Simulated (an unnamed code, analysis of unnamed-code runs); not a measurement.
# A defect in a sheet: V_Hf in monolayer HfS2

We look for the structure, spin, formation energy and gap states of neutral V_Hf in monolayer HfS2. Model: a cell of 27 host atoms with 1 Hf taken out.

Main program and level: unnamed code; plane-wave PAW DFT, PBEsol; supercells relaxed in a periodic cell with vacuum, the primitive cell and the final single points with the Coulomb interaction cut along the normal.

### Step 1. Set-up

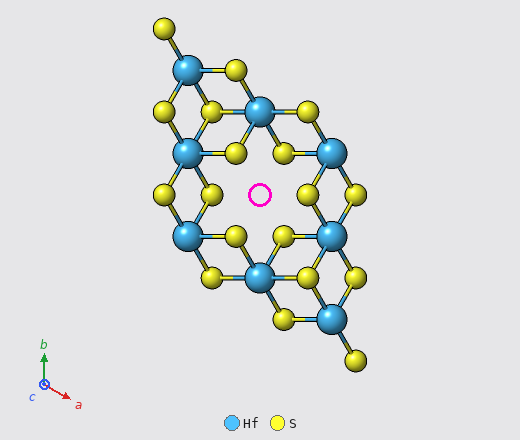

Start, viewed from above; hafnium blue, sulfur yellow. A ring marks the centre wherever it is empty.

The cell holds 26 atoms: 8 Hf and 18 S. Its edges and angles: a = 10.791 Å, b = 10.791 Å, c = 33.000 Å, α = 90.0°, β = 90.0°, γ = 120.0°. It derives from HfS2 (HfS2 monolayer (from P-3m1)), repeated 3×3×1. Vacuum lies along c. Nearest the centre at fractional (0.667, 0.667, 0.500): S25 at 2.53 Å, S26 at 2.53 Å, S23 at 2.53 Å, S16 at 2.53 Å, S14 at 2.53 Å, S13 at 2.53 Å, Hf24 at 3.60 Å, Hf21 at 3.60 Å.

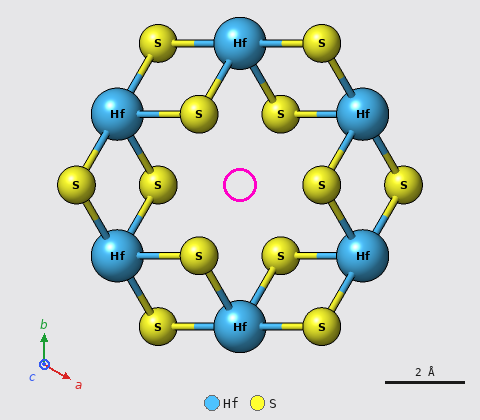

The atoms within 5 Å of the centre. A ring marks the centre wherever it is empty.

As a file:

```xyz
26
Lattice="10.7913 0.0000 0.0000 -5.3957 9.3456 0.0000 0.0000 0.0000 33.0000" Properties=species:S:1:pos:R:3
Hf    1.7986    3.1152   16.5000
S     1.7986    1.0384   17.9457
S     0.0000    2.0768   15.0543
Hf    0.0000    6.2304   16.5000
S     0.0000    4.1536   17.9457
S    -1.7986    5.1920   15.0543
Hf   -1.7986    9.3456   16.5000
S    -1.7986    7.2688   17.9457
S    -3.5971    8.3072   15.0543
Hf    5.3957    3.1152   16.5000
S     5.3957    1.0384   17.9457
S     3.5971    2.0768   15.0543
S     3.5971    4.1536   17.9457
S     1.7986    5.1920   15.0543
Hf    1.7986    9.3456   16.5000
S     1.7986    7.2688   17.9457
S     0.0000    8.3072   15.0543
Hf    8.9928    3.1152   16.5000
S     8.9928    1.0384   17.9457
S     7.1942    2.0768   15.0543
Hf    7.1942    6.2304   16.5000
S     7.1942    4.1536   17.9457
S     5.3957    5.1920   15.0543
Hf    5.3957    9.3456   16.5000
S     5.3957    7.2688   17.9457
S     3.5971    8.3072   15.0543
```

The cell's shortest repeat is 10.8 Å.

### Step 2. The perfect sheet

One layer is cut from the bulk crystal and relaxed, atoms and in-plane cell, with the Coulomb interaction cut along the normal so that the layer doesn't feel its images.

cell/input.yaml reads:

```yaml
crystal:
  lattice:
    - [3.639664, 0.0, 0.0]
    - [-1.819832, 3.152042, 0.0]
    - [0.0, 0.0, 26.858806]
  atoms:
    - { symbol: Hf, position: [1.0, 1.0, 0.5] }
    - { symbol: S, position: [0.6666667, 0.3333333, 0.5532192] }
    - { symbol: S, position: [0.3333333, 0.6666667, 0.4467808] }
  periodic: [true, true, false]
basis:
  ecutwfc: 420
  xc_grid: 2
hamiltonian:
  xc: pbesol
kpoints:
  mp_grid: { grid: [10, 10, 1] }
scf:
  occupations: { method: fermi_dirac, width: 0.02 }
  max_iter: 100
relax:
  f_tol: 0.005
  max_steps: 60
  cell: {}
output:
  forces: true
checkpoint:
  write: "../cell.run"
  compress: false
  write_wavefunctions: false
  write_every: 100000
```

Launch:

```bash
> dft run input.yaml --threads 4 --pin off --max-ram 10362MiB --backend cpu --events-out ev --progress --plain --runs-dir out
```

Numbers of over 12 decimals in the logs are rounded to 6 here.

What it wrote:

```text
[... repeated set-up lines and file paths are left out, and long positions are rounded to six places ...]
Warning: crystal.periodic: the lattice vector that does not repeat stood 0.000° off the slab's normal, 26.859 Å along it as the deck builds it. [...]
crystal.periodic: the lattice vector that does not repeat stood 0.000° off the slab's normal, 26.859 Å along it as the deck builds it. [...]
Engine: dft, x86_64-unknown-linux-gnu
Pseudopotentials: kind: paw
Pseudopotential: Hf, paw, valence charge 26, recommended cutoff 420 eV (normal), Hf.paw
Pseudopotential: S, paw, valence charge 6, recommended cutoff 420 eV (normal), S.paw
Functional definition: PBEsol
  exchange = pbesol_x
  correlation = pbesol_c
Crystal: 3 atoms, lattice volume = 338.637 Å³
Basis set: ecut = 420 eV, 6519 PW (Γ), exchange–correlation on 50×50×400 points (8 copies of the dense FFT grid, shifted against one another)
Bands: 23, of which v1, the nominal top of the filled ones, is band 19 counted from 1 (18 counted from 0)
Symmetry: 12 space group operations
Space group: P-3m1 (ITA 164), of the structure as read, at distance tolerance 7.0e-5 Å
k-points: 14 of 100
Non-local potential: Hf, projectors of the file, l = 0: 3, l = 1: 2, l = 2: 2, l = 3: 3
Non-local potential: S, projectors of the file, l = 0: 2, l = 1: 2, l = 2: 2
PAW form: soft (Blöchl's): semilocal exchange-correlation on the pseudo side does not see the compensation charge
PAW frozen core: Hf, regenerated for the run's functional, and the local potential with it (the file was generated under x = pbe(κ = 0.804, μ = 0.219515), c = pbe(β = 0.066725))
PAW frozen core: S, regenerated for the run's functional, and the local potential with it (the file was generated under x = pbe(κ = 0.804, μ = 0.219515), c = pbe(β = 0.066725))
PAW one-centre angular grid: Hf, 590 points (default); XC on 64 Gauss nodes
PAW one-centre angular grid: S, 110 points (default); XC on 64 Gauss nodes
Initial density: superposition of atomic densities (neutral atoms: chi_scale 0, normalization atom), corrected by the library's trained network
Initial wavefunctions: pseudopotential atomic-orbital guess
Functional: x = pbesol(κ = 0.804, μ = 0.123457), c = pbesol(β = 0.046)
SCF iter   1: F=—  HF=-17372.537977 eV  |F-HF|=—  |Δ(HF+E_count)|=         —  Δρ=2.61e-3  dr2=4.48e-2  ethr=1.77e-3  ⟨swp⟩=13.9  Hψ=2446  notcnv=0
preconditioner: auto → none  [insulator: Δε(μ)=1.138 eV  Ē_g=11.616 eV  σ=0.020 eV  W_gap=1.00  n_scr=16 (ndim 8)  ℏωp=11.1 eV  f_vac=0.783  D(μ)=0.00/eV (n_scr^D=0)  ε∞_Penn≈1.9]
SCF iter   2: F=—  HF=-17372.536880 eV  |F-HF|=—  |Δ(HF+E_count)|=   1.10e-3  Δρ=1.73e-3  dr2=3.56e-2  ethr=1.18e-4  ⟨swp⟩=4.6  Hψ=953  notcnv=0
[...]
relax step   1: F+E_penalty+E_count = -17372.52988193 eV  Δ(F+E_penalty+E_count) = +0.000e0 eV  max|allowed force component| = 4.024e-2 eV/Å  Δτ_max = 0.0000 Å  P = -1.201 N/m  Ω = 338.637 Å³  fix = [c, alpha, beta]  reactions: c +0.000 N/m  (8 SCF iters, dr2 threshold 1.00e-7 eV, accepted)
[...]
relax step   2: F+E_penalty+E_count = -17372.53950016 eV  Δ(F+E_penalty+E_count) = -9.618e-3 eV  max|allowed force component| = 3.902e-2 eV/Å  Δτ_max = 0.0196 Å  P = -0.086 N/m  Ω = 330.722 Å³  energy of the carried Pulay correction = +2.228e-4 eV  fix = [c, alpha, beta]  reactions: c -0.000 N/m  (6 SCF iters, dr2 threshold 3.00e-7 eV, accepted)
[...]
relax step   5: F+E_penalty+E_count = -17372.53940514 eV  Δ(F+E_penalty+E_count) = +2.188e-4 eV  max|allowed force component| = 6.221e-5 eV/Å  Δτ_max = 0.0000 Å  P = -0.001 N/m  Ω = 330.765 Å³  fix = [c, alpha, beta]  reactions: c -0.000 N/m  stress off target by 1.08e-3 N/m on what of the cell is left free  SCF on the basis re-selected at this cell (its energy is not comparable with the rows above)  (6 SCF iters)
basis re-selected at this cell: Δ(F+E_penalty+E_count) = +2.188e-4 eV, ΔP = -0.000 N/m vs the last step (what re-selecting the basis moved, of the pressure what is left beyond the Pulay correction that the steps carried, after the strain that the cell walked [...]
SCF converged after 6 iterations
Free energy (F): -17372.539405 eV
Harris-Foulkes:  -17372.539405 eV  (|F-HF|=4.00e-11)
Internal energy: -17372.539405 eV  (E = F + TS)
E sigma→0 (E₀):  -17372.539405 eV
Fermi energy:    -5.749373 eV
--- Per-component energies (eV) ---
  E_band       = -787.597940
  E_kinetic    = 634.891785
  E_local      = -79603.919752  (includes V_loc(G=0)·N_el)
  E_nonlocal   = -1180.780524
  E_hartree    = 39195.425934
  E_xc         = -489.580643
  E_vxc        = -440.151696  (∫ρ·V_xc dr)
  E_paw        = -7974.935098  (= ΣΔE_a)
  E_vpaw       = 1411.510470  (= ΣTr[D̂ρ^β])
  E_aug_tail   = 0.000002  (compensation charges beyond the density's cutoff)
  E_ewald      = 32044.983901
  E_core_change = 1.374990  (= ΣΔE_core)
  E_smearing   = -0.000000  (= −TS)
  E_closure    = 0.000000  (closes the sum)
  Σ components = -17372.539405   (vs F -17372.539405, Δ=0.00e0)
--- Forces (eV/Å), atoms counted from 1 ---
  atom   1  Hf     0.00000000     0.00000000     0.00000000
  atom   2  S      0.00000000     0.00000000     0.00006221
  atom   3  S      0.00000000    -0.00000000    -0.00006221
  max |Σ_I F_I| component: 2.71e-20 eV/Å
--- 2D stress c σ (N/m, compression-positive) ---
       -0.001079       0.000000      -0.000000
       -0.000000      -0.001079      -0.000000
       -0.000000      -0.000000      -0.000000
  P = ½ c Tr σ = -0.0011 N/m
--- Relaxed structure (4 steps of the walk, 3 accepted, 1 SCFs on fresh bases) ---
  F+E_penalty+E_count = -17372.53940514 eV   max|allowed force component| = 6.221e-5 eV/Å   (the final SCF, on the basis selected at the relaxed cell)
  cell:  # Å, volume = 330.7647 Å³
    - [3.597109, 0.0, 0]
    - [-1.798555, 3.115188, 0]
    - [0, 0, 29.517617]
  atoms:
    - { symbol: Hf, position: [1.0, 1.000000, 0.454962] }
    - { symbol: S, position: [0.666667, 0.333333, 0.503939] }
    - { symbol: S, position: [0.333333, 0.666667, 0.405986] }
```

The job ended after 13 s (4 threads of Intel Xeon Platinum 8488C (Sapphire Rapids), shared host; peak memory 0.8 GiB).

The in-plane vectors went from 3.640 and 3.640 Å, as in the bulk, to 3.597 and 3.597 Å; the layer is 2.89 Å thick between its outer atoms.

### Step 3. Does the sheet stay flat and symmetric?

The defect-free supercell is relaxed from atoms displaced by 0.08 Å at random. A buckling or a charge-density wave of the sheet itself would otherwise be counted to the defect.

pristine.relax/input.yaml reads:

```yaml
crystal:
  lattice:
    - [10.7913280931, 0.0, 0.0]
    - [-5.3956640466, 9.3455642692, 0.0]
    - [0.0, 0.0, 15.0]
  atoms:
    - { symbol: Hf, position: [0.3333333333, 0.3333333333, 0.5] }
    - { symbol: S, position: [0.2222222222, 0.1111111111, 0.596378063] }
    - { symbol: S, position: [0.1111111111, 0.2222222222, 0.403621937] }
    - { symbol: Hf, position: [0.3333333333, 0.6666666667, 0.5] }
[... 17 atom lines left out ...]
    - { symbol: Hf, position: [1.0, 0.6666666667, 0.5] }
    - { symbol: S, position: [0.8888888889, 0.4444444444, 0.596378063] }
    - { symbol: S, position: [0.7777777778, 0.5555555556, 0.403621937] }
    - { symbol: Hf, position: [1.0, 1.0, 0.5] }
    - { symbol: S, position: [0.8888888889, 0.7777777778, 0.596378063] }
    - { symbol: S, position: [0.7777777778, 0.8888888889, 0.403621937] }
basis:
  ecutwfc: 420
  xc_grid: 2
hamiltonian:
  xc: pbesol
kpoints:
  mp_grid: { grid: [2, 2, 1] }
scf:
  occupations: { method: fermi_dirac, width: 0.01 }
  max_iter: 100
output:
  forces: true
relax:
  f_tol: 0.015
  max_steps: 100
  random_displacement: { amplitude: 0.08, seed: 10028 }
```

What it wrote:

```text
[...]
Crystal: 27 atoms, lattice volume = 1512.766 Å³
Basis set: ecut = 420 eV, 29463 PW (Γ), exchange–correlation on 150×150×216 points (8 copies of the dense FFT grid, shifted against one another)
Bands: 206, of which v1, the nominal top of the filled ones, is band 171 counted from 1 (170 counted from 0)
Symmetry: 1 space group operations
k-points: 4
[...]
SCF iter   1: F=—  HF=-156351.925400 eV  |F-HF|=—  |Δ(HF+E_count)|=         —  Δρ=3.35e-3  dr2=3.19e-1  ethr=1.77e-3  ⟨swp⟩=7.2  Hψ=3299  notcnv=0  defer=54
[...]
SCF iter   7: F=-156351.887842 eV  HF=-156351.887837 eV  |F-HF|=4.55e-6  |Δ(HF+E_count)|=   5.62e-8  Δρ=1.28e-5  dr2=1.97e-6  ethr=1.64e-9  ⟨swp⟩=5.0  Hψ=3132  notcnv=0
SCF 1 converged in 7 iterations: F = -156351.887842 eV  dr2 = 1.97e-6
[...]
- { symbol: Hf, position: [0.333081, 0.665800, 0.499861] }
    - { symbol: S, position: [0.221928, 0.443559, 0.596155] }
    - { symbol: S, position: [0.110873, 0.554708, 0.403523] }
    - { symbol: Hf, position: [0.333069, 0.999123, 0.499759] }
    - { symbol: S, position: [0.221979, 0.776944, 0.596139] }
    - { symbol: S, position: [0.110819, 0.887984, 0.403504] }
    - { symbol: Hf, position: [0.666403, 0.332452, 0.499822] }
    - { symbol: S, position: [0.555248, 0.110235, 0.596139] }
    - { symbol: S, position: [0.444179, 0.221380, 0.403504] }
    - { symbol: Hf, position: [0.666414, 0.665792, 0.499767] }
[...]
- { symbol: Hf, position: [0.666409, 0.999126, 0.499898] }
[...]
- { symbol: Hf, position: [0.999744, 0.332461, 0.499789] }
[...]
- { symbol: Hf, position: [0.999738, 0.665782, 0.499860] }
    - { symbol: S, position: [0.888616, 0.443541, 0.596136] }
    - { symbol: S, position: [0.777542, 0.554670, 0.403501] }
    - { symbol: Hf, position: [0.999747, 0.999128, 0.499834] }
    - { symbol: S, position: [0.888606, 0.776891, 0.596129] }
    - { symbol: S, position: [0.777518, 0.888053, 0.403522] }
[key lines of the parts left out:]
SCF converged after 6 iterations
Free energy (F): -156352.735759 eV
Fermi energy:    0.303442 eV
```

Run time: 52 s. Hardware: 4 threads; peak memory 5.2 GiB; 3.3 min of CPU time.

At a 2×2×1 Γ-centred mesh the symmetric supercell lies within 5 meV an atom of the primitive cell's dense mesh.

It returns to the energy of the symmetric cell, so the symmetric sheet is kept as the host.

### Step 4. Band edges against the vacuum level

With the interaction cut along the normal, the potential far from the sheet is the zero of energy, so band edges and defect states of different cells share one scale, as long as a cell has no dipole along the normal.

host/input.yaml reads:

```yaml
crystal:
  lattice:
    - [3.5971093644, 0.0, 0.0]
    - [-1.7985546822, 3.1151880897, 0.0]
    - [0.0, 0.0, 33.0]
  atoms:
    - { symbol: Hf, position: [1.0, 1.0, 0.5] }
    - { symbol: S, position: [0.6666666667, 0.3333333333, 0.5438082105] }
    - { symbol: S, position: [0.3333333333, 0.6666666667, 0.4561917895] }
  periodic: [true, true, false]
basis:
  ecutwfc: 420
  xc_grid: 2
hamiltonian:
  xc: pbesol
kpoints:
  mp_grid: { grid: [6, 6, 1] }
  band_path: { path: [VBM, CBM], npoints: 1 }
scf:
  occupations: { method: fixed }
  max_iter: 100
output:
  forces: true
  eigenvalues: true
  write_potential: true
  volumetric_format: npy
```

What it wrote:

```text
[...]
Crystal: 3 atoms, lattice volume = 369.787 Å³
Basis set: ecut = 420 eV, 7155 PW (Γ), exchange–correlation on 50×50×450 points (8 copies of the dense FFT grid, shifted against one another)
Bands: 23, of which v1, the nominal top of the filled ones, is band 19 counted from 1 (18 counted from 0)
Symmetry: 12 space group operations
[...]
k-points: 7 of 36
[...]
SCF iter   1: F=—  HF=-17372.530924 eV  |F-HF|=—  |Δ(HF+E_count)|=         —  Δρ=2.19e-3  dr2=3.29e-2  ethr=1.77e-3  ⟨swp⟩=7.3  Hψ=878  notcnv=0  defer=13
[...]
SCF iter   7: F=-17372.526195 eV  HF=-17372.526195 eV  |F-HF|=9.75e-8  |Δ(HF+E_count)|=   1.16e-7  Δρ=1.85e-6  dr2=8.25e-9  ethr=2.63e-10  ⟨swp⟩=28.7  Hψ=2133  notcnv=0
SCF 1 converged in 7 iterations: F = -17372.526195 eV  dr2 = 8.25e-9
[...]
NSCF: frozen V_eff on 7 k-points
[...]
SCF converged after 7 iterations
Free energy (F): -17372.526195 eV
[...]
Internal energy: -17372.526195 eV  (E = F + TS)
E sigma→0 (E₀):  -17372.526195 eV
Fermi energy:    -6.289797 eV
[...]
--- Forces (eV/Å), atoms counted from 1 ---
  atom   1  Hf    -0.00000000     0.00000000     0.00000000
  atom   2  S     -0.00000000     0.00000000    -0.01035663
  atom   3  S     -0.00000000    -0.00000000     0.01035663
  max |Σ_I F_I| component: 1.85e-17 eV/Å
--- Band table (eV; the first three rows and the last of 7) ---
[...]
[... further k-points left out ...]
```

Run time: 2.6 s. Hardware: 4 threads; peak memory 0.76 GiB; 8.7 s of CPU time.

The band edges were searched for over the zone, on the density of this mesh. The valence top lies 6.29 eV and the conduction bottom 5.20 eV below the vacuum level: a gap of 1.09 eV.

[end of part 1 of 2]

[Logs are printed without paths, hosts, clocks, repeated set-up lines and the standing remarks that a program may print on its own settings, such as how far it seeks lower states.]

[Hosts, paths, dates, database ids (printed as entryN), source tags and the programs' standing remarks are cut or masked in the printed files.]

[Maps of the electrostatic potential energy from the unnamed code leave out the sawtooth potential of an applied field or a dipole correction, so their vacuum need not be flat.]
